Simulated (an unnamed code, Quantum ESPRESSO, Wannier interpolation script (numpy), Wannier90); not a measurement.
# PdPt: spin Hall conductivity from Wannier functions, part 3 of 3

Wanted: a Wannier model of PdPt with spin–orbit coupling and its spin Hall conductivity.

Quantum ESPRESSO and Wannier90; PBE, plane waves, spinors with spin–orbit coupling; Wannier interpolation.

So far. Step 9 (Sums over the zone): The model follows the run's bands within 1.5 eV of the Fermi energy to 3.6 meV r.m.s. and 22 meV at worst, inside the 50 and 400 meV that were set as limits. Step 9 (Sums over the zone): On the meshes from coarse to fine the spin Hall component z:xy at 300 K reads 2103, 2203 and 2204 (hbar/e) S/cm. The last step changes it by under 1 %, so at the Fermi energy the sum has settled for this model.

In doubt: a PseudoDojo file used here is known to give poor structures and forces, which bears on pressures, cells, forces and phonons.

**10. Spin Hall conductivity by postw90**

Level of this step: PBE plane-wave DFT on spinors with spin-orbit coupling, PseudoDojo norm-conserving fully relativistic potentials; Wannier interpolation, rigid bands, intrinsic parts (Wannier90).

postw90 gives one component by its own formula, as a check of size and sign.

The input, w.win:

```
(the same file with)
berry = true
berry_task = shc
shc_method = qiao
berry_kmesh = 18 18 18
shc_alpha = 1
shc_beta = 2
shc_gamma = 3
kubo_adpt_smr = false
kubo_smr_fixed_en_width = 0.05
fermi_energy_min = 20.3711
fermi_energy_max = 22.3711
fermi_energy_step = 0.1
```

Launch:

```bash
OMP_NUM_THREADS=1 mpirun -n 4 postw90.x w > shc.out
```

Output:

```text
[excerpt: banners, tables of k-points and intermediate centres left out]
                                    SYSTEM
                                    ------
                              Lattice Vectors (Ang)
                    a_1     1.383401   0.798707   4.560367
                    a_2    -1.383401   0.798707   4.560367
                    a_3     0.000000  -1.597414   4.560367
                   Unit Cell Volume:      30.23338  (Ang^3)
                        Reciprocal-Space Vectors (Ang^-1)
                    b_1     2.270919   1.311116   0.459260
                    b_2    -2.270919   1.311116   0.459260
                    b_3     0.000000  -2.622232   0.459260
 *----------------------------------------------------------------------------*
 |   Site       Fractional Coordinate          Cartesian Coordinate (Ang)     |
 +----------------------------------------------------------------------------+
 | pd   1   0.00000   0.00000   0.00000   |    0.00000   0.00000   0.00000    |
 | pt   1   0.50000   0.50000   0.50000   |    0.00000   0.00000   6.84055    |
 *----------------------------------------------------------------------------*
 *-------------------------------- POSTW90 -----------------------------------*
 |  Number of Wannier Functions               :                36             |
 |  Number of electrons per state             :                 1             |
 |  Scissor shift applied to conduction bands :             0.000             |
 |  Number of valence bands                   :       not defined             |
 |  Fermi energy     :      21 steps from   20.371 to   22.371 eV             |
 |  Output verbosity (1=low, 5=high)          :                 1             |
 |  Timing Level (1=low, 5=high)              :                 1             |
[... cut ...]
 +----------------------------------------------------------------------------+
 | Completeness relation is fully satisfied [Eq. (B1), PRB 56, 12847 (1997)]  |
 +----------------------------------------------------------------------------+
 |                  b_k Vectors (Ang^-1) and Weights (Ang^2)                  |
 |                  ----------------------------------------                  |
 |            No.         b_k(x)      b_k(y)      b_k(z)        w_b           |
 |            ---        --------------------------------     --------        |
 +----------------------------------------------------------------------------+
 |                           b_k Directions (Ang^-1)                          |
 |                           -----------------------                          |
 |            No.           x           y           z                         |
 |            ---        --------------------------------                     |
 +----------------------------------------------------------------------------+
 Reading restart information from file w.chk :
 written on   at 00:31:39 ... done
 Reading overlaps from w.mmn in get_AA_R
 Reading spin matrices from w.spn in get_SS_R : Created
 Reading spin matrices from w.spn in get_SHC_R : Created
 Reading overlaps from w.mmn in get_SHC_R
 Properties calculated in module  b e r r y
   * Spin Hall Conductivity
     Qiao's SHC (Phys.Rev.B 98.214402)
     Fermi energy scan
 Calculation started
   k-points       wall      diff
 Interpolation grid: 18 18 18
 Using fixed smearing
       fixed smearing width    0.050 eV
 Output data files related to Spin Hall conductivity:
   * w-shc-fermiscan.dat
 All done: postw90 exiting
```

T = 0 K, mesh [18, 18, 18]. The spin Hall conductivity, z:xy by shift of the Fermi energy, zero at the Fermi energy typed for the model:

```tsv
shift of the Fermi energy (eV)	spin Hall conductivity, z:xy ((hbar/e) S/cm)
-1.000	160
-0.900	467
-0.800	1229
-0.700	389
-0.600	624
-0.500	1029
-0.400	1260
-0.300	2282
-0.200	2734
-0.100	2523
0.000	2526
0.100	2827
0.200	3802
0.300	1477
0.400	1236
0.500	1008
0.600	981
0.700	818
0.800	653
0.900	653
1.000	593
```

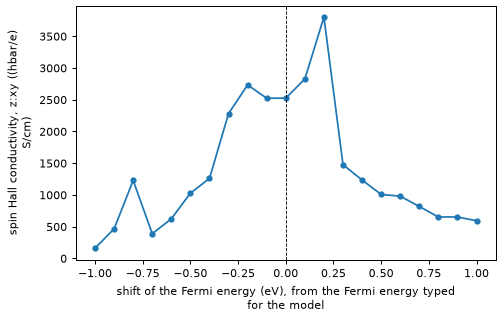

Spin Hall conductivity, z:xy, plotted against shift of the Fermi energy.

The scan is centred on the Fermi energy typed for the model. At zero temperature and on this coarse mesh it is a rough check: at zero shift it gives 2526, and the dense sum at 300 K gave 2204 for this component. The two also damp close pairs of states differently (0.05 and 0.02 eV), which matters where spin–orbit splittings are that small.

**11. A check by hand**

The volume an atom is 15.12 Å³, and its cube root, d = 2.47 Å, serves as a length scale. One conductance quantum over that length gives (e²/h)/d = 3.874×10⁻⁵ S / 2.47×10⁻⁸ cm = 1568 S/cm. The computed 2204 (ħ/e) × S/cm is 1.41 of that. For a sample with a resistivity of 50 μΩ cm (σ = 2×10⁴ S/cm, a value assumed for the example) the spin Hall angle, θ = (2e/ħ) σ_s/σ, would be 2 × 2204/20000 = 22 %; authors who leave out the factor 2 quote half of that.

**12. Outcome**

- spin Hall conductivity z:xy (spin:current,field) at 300 K: 2204 (hbar/e) S/cm
- Wannier functions: 36, miss along the path 3.6 meV r.m.s. near the Fermi energy

In words: The spin Hall conductivity z:xy is 2204 (hbar/e) S/cm, of the size found in the strongest spin Hall conductors. Within ±1.0 eV this spin Hall component is largest in size, about 2295, with the Fermi energy shifted by -0.10 eV; away from zero shift the mesh wasn't checked. Along the transition series the intrinsic spin Hall conductivity tends to be negative up to about seven s and d electrons an atom and positive beyond, following the sign of L·S. This crystal has 10, and its sign follows the trend. Only the intrinsic part is computed; wherever there are carriers, scattering adds side-jump and skew parts of either sign. The cell comes from a database of computed structures and need not be a phase that has been made.

[Logs and program files are shortened in this print: banners, set-up blocks, solver, clock and traceback lines can be left out without a mark of their own.]

[Logs are printed without paths, hosts, clocks, repeated set-up lines and the standing remarks that a program may print on its own settings, such as how far it seeks lower states.]

[Hosts, paths, dates, database ids (printed as entryN), source tags and the programs' standing remarks are cut or masked in the printed files.]

[Where a cell is said to come from a database of computed structures, the database is the Materials Project.]

[Lattice constants of own cells that a recipe calls measured were typed without a cited source.]

[This study's Quantum ESPRESSO runs used version 7.5.]
